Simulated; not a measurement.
# Counting the atoms in a cell of Cd₂SnO₄

Cd₂SnO₄ in the orthorhombic space group Pbam, a = 5.572 Å, b = 9.923 Å and c = 3.200 Å. This is the relaxed structure, by PBEsol.

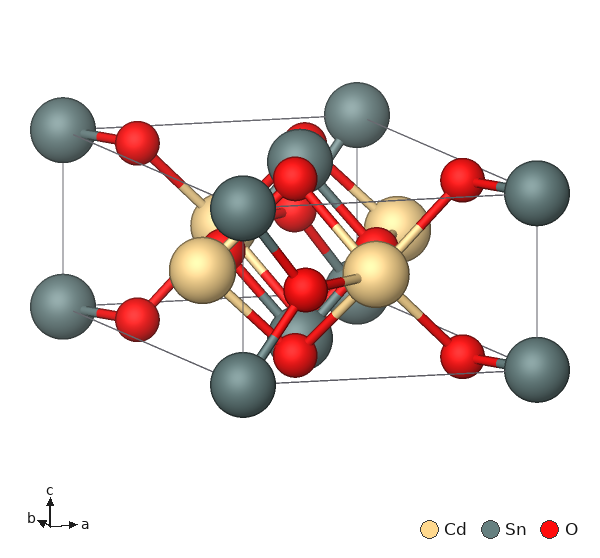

An atom on a face belongs half to this cell, one on an edge a quarter and one at a corner an eighth, since the neighbouring cells share it. That gives:

| element | place | drawn | share of each | atoms |
| --- | --- | --- | --- | --- |
| Cd | inside | 4 | 1 | 4 |
| Sn | at a corner | 8 | 1/8 | 1 |
| Sn | on a face | 2 | 1/2 | 1 |
| O | on a face | 8 | 1/2 | 4 |
| O | inside | 4 | 1 | 4 |

So the cell holds 4 Cd, 2 Sn and 8 O, which is two formula units of Cd₂SnO₄.

Its volume is 176.93 Å³ and the atoms in it weigh 815.07 u, so the density is 815.07 × 1.6605 / 176.93 = 7.65 g/cm³.

The run (cell relaxation, PBEsol, Cd2SnO4, 14 atoms, k-mesh 4×4×8, cutoff 1387.8 eV) took 11 min on 4 threads of Arm Neoverse V1, shared host.
